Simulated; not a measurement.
# C2H6ClFO2Zr: single points with varied inputs

Aim: run C2H6ClFO2Zr under a spread of inputs, and see what each costs and gives.

The runs use an electronic-structure code, Gaussian basis; the settings change from run to run.

### 1 The molecule

The structure was relaxed beforehand with PBE0-D4 in a triple-zeta def2 set. Zr takes a core potential in def2 sets; no spin-orbit term is included.

SMILES `CC[O][Zr]([OH])([F])[Cl]`, 13 atoms, charge 0, spin multiplicity 1.

Atoms are counted from 1 here; the program's logs count them from 0.

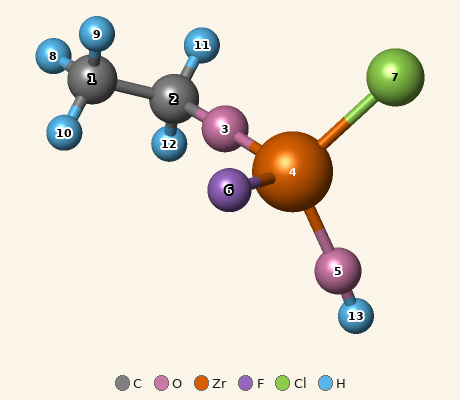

The geometry (carbon grey, oxygen pink, zirconium orange, fluorine purple, chlorine green, hydrogen blue); atoms are numbered from 1 in the order of the file.

As a file:

```xyz
13
C2H6ClFO2Zr
C    -2.1655   -0.1419    0.2844
C    -0.8652   -0.7539    0.7514
O     0.2205   -0.2580    0.0191
Zr    1.6834    0.4545   -0.9430
O     3.0202    1.1055    0.2536
F     1.0454    1.9016   -2.0144
Cl    2.5775   -1.2617   -2.3166
H    -2.9998   -0.5409    0.8663
H    -2.3418   -0.3679   -0.7693
H    -2.1484    0.9432    0.4062
H    -0.8894   -1.8433    0.6361
H    -0.6980   -0.5388    1.8131
H     3.5610    1.3018    1.0131
```

### 2 PBE/def2-SVPD

This run has finite nuclei, D3(BJ) with three-body dispersion, high accuracy.

Input file in.yaml:

```yaml
crystal:
  periodic: [false, false, false]
  atoms:
    - {symbol: C, position_ang: [-2.165470, -0.141938, 0.284392]}
    - {symbol: C, position_ang: [-0.865199, -0.753866, 0.751362]}
    - {symbol: O, position_ang: [0.220466, -0.257996, 0.019105]}
    - {symbol: Zr, position_ang: [1.683396, 0.454532, -0.942986]}
    - {symbol: O, position_ang: [3.020229, 1.105493, 0.253566]}
    - {symbol: F, position_ang: [1.045445, 1.901589, -2.014445]}
    - {symbol: Cl, position_ang: [2.577534, -1.261704, -2.316560]}
    - {symbol: H, position_ang: [-2.999750, -0.540943, 0.866347]}
    - {symbol: H, position_ang: [-2.341840, -0.367942, -0.769271]}
    - {symbol: H, position_ang: [-2.148436, 0.943187, 0.406212]}
    - {symbol: H, position_ang: [-0.889383, -1.843325, 0.636081]}
    - {symbol: H, position_ang: [-0.697988, -0.538826, 1.813102]}
    - {symbol: H, position_ang: [3.560996, 1.301751, 1.013105]}
basis:
  gaussian: {orbitals: def2-SVPD, nuclear_model: gaussian}
hamiltonian: {xc: {name: PBE}, dispersion: d3bjatm}
accuracy: high
output: {forces: true}
```

The run is started by

```bash
> dft run in.yaml --threads 2 --pin off --events-out ev --progress --plain --max-ram 31744MiB --backend cpu
```

The log of the run, shortened:

```text
Functional definition: PBE
  name "PBE"
  cite "Perdew, Burke & Ernzerhof, Phys. Rev. Lett. 77, 3865 (1996) doi:10.1103/PhysRevLett.77.3865"
  parent pbe
[...]
4323 factors; integrals over basis functions are off by at most 3.9e-9 eV
[...]
mean field -22769.67972495 eV, -836.7702960487 hartree, gradient 2.8e-8 eV, S^2 0.000000; 0 other end points of the search recorded, 0 dependent functions left out
[...]
reference -22769.67973144 eV, -836.7702962873 hartree; 36, 36 occupied and 182, 182 virtual orbitals, 4323 factors
Total energy: -22769.95360047 eV, -836.7803607882 hartree
Atom 0 at    -2.165470    -0.141938     0.284392 Å, force     0.082175    -0.058575     0.051308 eV/Å
Atom 1 at    -0.865199    -0.753866     0.751362 Å, force    -0.087928     0.150612    -0.140830 eV/Å
Atom 2 at     0.220466    -0.257996     0.019105 Å, force    -0.128500    -0.113865     0.126748 eV/Å
Atom 3 at     1.683396     0.454532    -0.942986 Å, force     0.162180    -0.239416    -0.190056 eV/Å
Atom 4 at     3.020229     1.105493     0.253566 Å, force     0.064577     0.069370    -0.097725 eV/Å
Atom 5 at     1.045445     1.901589    -2.014445 Å, force    -0.230810     0.522559    -0.372937 eV/Å
Atom 6 at     2.577534    -1.261704    -2.316560 Å, force     0.126746    -0.252315    -0.192606 eV/Å
Atom 7 at    -2.999750    -0.540943     0.866347 Å, force    -0.365828    -0.171326     0.250293 eV/Å
Atom 8 at    -2.341840    -0.367942    -0.769271 Å, force    -0.077704    -0.105491    -0.460811 eV/Å
Atom 9 at    -2.148436     0.943187     0.406212 Å, force     0.006568     0.473682     0.060529 eV/Å
Atom 10 at    -0.889383    -1.843325     0.636081 Å, force    -0.007050    -0.501810    -0.036741 eV/Å
Atom 11 at    -0.697988    -0.538826     1.813102 Å, force     0.077361     0.079811     0.489601 eV/Å
Atom 12 at     3.560996     1.301751     1.013105 Å, force     0.378213     0.146763     0.513227 eV/Å
Dipole moment:    -0.255111     0.006532     0.791148 e Å
```

Wall time 24 s (2 threads of AMD EPYC 7R13, shared host); peak memory 1.4 GiB.

Largest force 0.682 eV/Å, dipole 3.99 D.

### 3 CCSD/def2-mTZVP

Set apart from the defaults: a point charge of -1.00 e beside it, correlated electrons set to all, high accuracy.

in.yaml, as its differences from that of step 2:

```diff
@@ -17,5 +17,5 @@
 basis:
-  gaussian: {orbitals: def2-SVPD, nuclear_model: gaussian}
-hamiltonian: {xc: {name: PBE}, dispersion: d3bjatm}
+  gaussian: {orbitals: def2-mTZVP, point_charges: [{charge: -1.00, position_ang: [7.097, 0.733, -0.819]}]}
+hamiltonian: {xc: {name: HF}}
+correlation: {method: ccsd, electrons: all}
 accuracy: high
-output: {forces: true}
```

The run is started by

```bash
> dft run in.yaml --threads 2 --pin off --events-out ev --progress --plain --max-ram 31744MiB --backend cuda --devices 0, --max-vram 18GiB
```

The log of the run, shortened:

```text
Functional definition: HF
  name "HF"
  cite "Fock, Z. Phys. 61, 126 (1930) doi:10.1007/BF01340294"
  parent pbe
[...]
3630 factors; integrals over basis functions are off by at most 6.1e-8 eV
[...]
mean field -22717.05671326 eV, -834.8364360383 hartree, gradient 1.8e-8 eV, S^2 0.000000; 0 other end points of the search recorded, 0 dependent functions left out
reference -22717.05671326 eV, -834.8364360383 hartree; 36, 36 occupied and 142, 142 virtual orbitals, 3630 factors
second order -37.80559856 eV of doubles, -0.00000000 eV of singles
cycle   1  -37.28536854 eV  change    5.2e-1 eV  update   1.8e-1
[...]
cycle  21  -38.46542301 eV  change    6.7e-9 eV  update   2.5e-9
Total energy: -22755.52213627 eV, -836.2500142609 hartree
```

It took 5.5 s on 1 × H100 (card shared with other runs) with 2 threads of AMD EPYC 7R13, shared host; peak host memory 0.97 GiB.

T1 0.013.

### 4 MP2/def2-mTZVPP

in.yaml, as its differences from that of step 3:

```diff
@@ -17,5 +17,5 @@
 basis:
-  gaussian: {orbitals: def2-mTZVP, point_charges: [{charge: -1.00, position_ang: [7.097, 0.733, -0.819]}]}
+  gaussian: {orbitals: def2-mTZVPP}
 hamiltonian: {xc: {name: HF}}
-correlation: {method: ccsd, electrons: all}
-accuracy: high
+correlation: {method: mp2}
+output: {forces: true}
```

The run is started by

```bash
> dft run in.yaml --threads 2 --pin off --events-out ev --progress --plain --max-ram 31744MiB --backend cpu
```

The log of the run, shortened:

```text
Functional definition: HF
  name "HF"
  cite "Fock, Z. Phys. 61, 126 (1930) doi:10.1007/BF01340294"
  parent pbe
[...]
1913 factors; integrals over basis functions are off by at most 1.2e-3 eV
[...]
mean field -22717.54664859 eV, -834.8544408295 hartree, gradient 8.8e-6 eV, S^2 0.000000; 0 other end points of the search recorded, 0 dependent functions left out
10 core orbitals not correlated: weight in the atoms' cores, before any rotation towards them, 1.000 or more for the frozen orbitals, at most 0.000 for the correlated occupied ones
reference -22717.54664859 eV, -834.8544408295 hartree; 26, 26 occupied and 164, 164 virtual orbitals, 1913 factors
second order -37.06502043 eV of doubles, -0.00000000 eV of singles
[...]
Total energy: -22754.61166902 eV, -836.2165552069 hartree
Atom 0 at    -2.165470    -0.141938     0.284392 Å, force    -0.237794     0.166303    -0.148565 eV/Å
[...]
Atom 3 at     1.683396     0.454532    -0.942986 Å, force     0.058852    -0.290838    -0.208628 eV/Å
Atom 4 at     3.020229     1.105493     0.253566 Å, force     0.492104     0.299807     0.297122 eV/Å
Atom 5 at     1.045445     1.901589    -2.014445 Å, force    -0.274216     0.627378    -0.441311 eV/Å
Atom 6 at     2.577534    -1.261704    -2.316560 Å, force     0.214991    -0.402780    -0.338937 eV/Å
Atom 7 at    -2.999750    -0.540943     0.866347 Å, force     0.095879     0.020002    -0.038278 eV/Å
Atom 8 at    -2.341840    -0.367942    -0.769271 Å, force     0.054209    -0.001485     0.115265 eV/Å
Atom 9 at    -2.148436     0.943187     0.406212 Å, force     0.036469    -0.121948     0.007842 eV/Å
Atom 10 at    -0.889383    -1.843325     0.636081 Å, force     0.021635     0.122830    -0.025325 eV/Å
Atom 11 at    -0.697988    -0.538826     1.813102 Å, force     0.007103     0.010572    -0.128676 eV/Å
Atom 12 at     3.560996     1.301751     1.013105 Å, force     0.154975     0.049432     0.270057 eV/Å
Dipole moment:    -0.277792     0.009259     0.828948 e Å
```

Wall time 16 s (2 threads of AMD EPYC 7R13, shared host); peak memory 0.72 GiB.

Largest force 0.815 eV/Å, dipole 4.20 D.

### 5 B3LYP/def2-mTZVP

Options: multiplicity 3, restricted open-shell orbitals, a point charge of 1.00 e beside it, D4 dispersion.

in.yaml, as its differences from that of step 4:

```diff
@@ -17,5 +17,5 @@
 basis:
-  gaussian: {orbitals: def2-mTZVPP}
-hamiltonian: {xc: {name: HF}}
-correlation: {method: mp2}
+  gaussian: {orbitals: def2-mTZVP, point_charges: [{charge: 1.00, position_ang: [8.558, -0.921, -0.836]}]}
+magnetization: {spin_polarized: false, initial_magnetization: 2}
+hamiltonian: {xc: {name: B3LYP}, dispersion: d4}
 output: {forces: true}
```

Same command.

The log of the run, shortened:

```text
Functional definition: B3LYP
  name "B3LYP"
  cite "Stephens, Devlin, Chabalowski & Frisch, J. Phys. Chem. 98, 11623 (1994) doi:10.1021/j100096a001"
  cite "Becke, Phys. Rev. A 38, 3098 (1988) doi:10.1103/PhysRevA.38.3098"
  cite "Lee, Yang & Parr, Phys. Rev. B 37, 785 (1988) doi:10.1103/PhysRevB.37.785"
  cite "Vosko, Wilk & Nusair, Can. J. Phys. 58, 1200 (1980) doi:10.1139/p80-159"
[...]
1712 factors; integrals over basis functions are off by at most 1.1e-3 eV
[...]
mean field -22792.37045635 eV, -837.6041650473 hartree, gradient 3.1e-6 eV, S^2 2.000000; 11 other end points of the search recorded, 0 dependent functions left out
[...]
reference -22792.37084239 eV, -837.6041792339 hartree; 37, 35 occupied and 141, 143 virtual orbitals, 1712 factors
Total energy: -22792.83309664 eV, -837.6211667642 hartree
[...]
Atom 3 at     1.683396     0.454532    -0.942986 Å, force     3.592886     2.910404    -2.815278 eV/Å
Atom 4 at     3.020229     1.105493     0.253566 Å, force     1.177469     0.372061     1.069785 eV/Å
Atom 5 at     1.045445     1.901589    -2.014445 Å, force    -0.806176     0.772061    -0.896891 eV/Å
Atom 6 at     2.577534    -1.261704    -2.316560 Å, force     0.765401    -1.677770    -1.113120 eV/Å
Atom 7 at    -2.999750    -0.540943     0.866347 Å, force     0.033236     0.017074    -0.031180 eV/Å
Atom 8 at    -2.341840    -0.367942    -0.769271 Å, force    -0.030719     0.027520     0.045101 eV/Å
Atom 9 at    -2.148436     0.943187     0.406212 Å, force     0.012215    -0.060133     0.000051 eV/Å
Atom 10 at    -0.889383    -1.843325     0.636081 Å, force     0.227956    -0.464752     0.055355 eV/Å
Atom 11 at    -0.697988    -0.538826     1.813102 Å, force     0.302527    -0.252524     0.162978 eV/Å
Atom 12 at     3.560996     1.301751     1.013105 Å, force     0.292907    -0.014516     0.498877 eV/Å
Dipole moment:    -1.073615    -0.340473     1.104193 e Å
```

Wall time 55 s (2 threads of AMD EPYC 7R13, shared host); peak memory 0.75 GiB.

Largest force 7.160 eV/Å, dipole 7.58 D.

### 6 B2PLYP/STO-3G

This run has unrestricted orbitals.

in.yaml, as its differences from that of step 5:

```diff
@@ -17,5 +17,5 @@
 basis:
-  gaussian: {orbitals: def2-mTZVP, point_charges: [{charge: 1.00, position_ang: [8.558, -0.921, -0.836]}]}
-magnetization: {spin_polarized: false, initial_magnetization: 2}
-hamiltonian: {xc: {name: B3LYP}, dispersion: d4}
+  gaussian: {orbitals: STO-3G}
+magnetization: {spin_polarized: true, initial_magnetization: 0}
+hamiltonian: {xc: {name: B2PLYP}}
 output: {forces: true}
```

The command is unchanged.

The log of the run, shortened:

```text
Functional definition: B2PLYP
  name "B2PLYP"
  cite "Grimme, J. Chem. Phys. 124, 034108 (2006) doi:10.1063/1.2148954"
  cite "Becke, Phys. Rev. A 38, 3098 (1988) doi:10.1103/PhysRevA.38.3098"
  cite "Lee, Yang & Parr, Phys. Rev. B 37, 785 (1988) doi:10.1103/PhysRevB.37.785"
[...]
877 factors; integrals over basis functions are off by at most 5.0e-5 eV
[...]
mean field -116600.50617667 eV, -4284.9895673307 hartree, gradient 4.6e-6 eV, S^2 0.000000; 0 other end points of the search recorded, 0 dependent functions left out
24 core orbitals not correlated: weight in the atoms' cores, before any rotation towards them, 0.999 or more for the frozen orbitals, at most 0.000 for the correlated occupied ones
reference -116600.50633768 eV, -4284.9895732479 hartree; 26, 26 occupied and 17, 17 virtual orbitals, 877 factors
second order -12.69910118 eV of doubles, -0.00000000 eV of singles
[...]
Atom 3 at     1.683396     0.454532    -0.942986 Å, force     0.033991     0.922850     1.075571 eV/Å
Atom 4 at     3.020229     1.105493     0.253566 Å, force    -2.827095    -1.141942    -3.637578 eV/Å
Atom 5 at     1.045445     1.901589    -2.014445 Å, force     0.414909    -0.845631     0.657868 eV/Å
Atom 6 at     2.577534    -1.261704    -2.316560 Å, force     0.006234     0.039151    -0.049205 eV/Å
Atom 7 at    -2.999750    -0.540943     0.866347 Å, force    -0.243998    -0.102795     0.155987 eV/Å
Atom 8 at    -2.341840    -0.367942    -0.769271 Å, force    -0.045776    -0.068076    -0.311396 eV/Å
Atom 9 at    -2.148436     0.943187     0.406212 Å, force     0.009060     0.317597     0.037397 eV/Å
Atom 10 at    -0.889383    -1.843325     0.636081 Å, force    -0.166639    -0.762921     0.008089 eV/Å
Atom 11 at    -0.697988    -0.538826     1.813102 Å, force    -0.054792     0.080098     0.779410 eV/Å
Atom 12 at     3.560996     1.301751     1.013105 Å, force     1.727135     0.673716     2.504088 eV/Å
Dipole moment:    -0.356332     0.388958     0.833209 e Å
```

Run time: 8.5 s. Hardware: 2 threads of AMD EPYC 7R13, shared host; peak memory 0.39 GiB.

Largest force 4.746 eV/Å, dipole 4.74 D, ⟨S²⟩ 0.000.

(Part 1 of 2 ends here.)
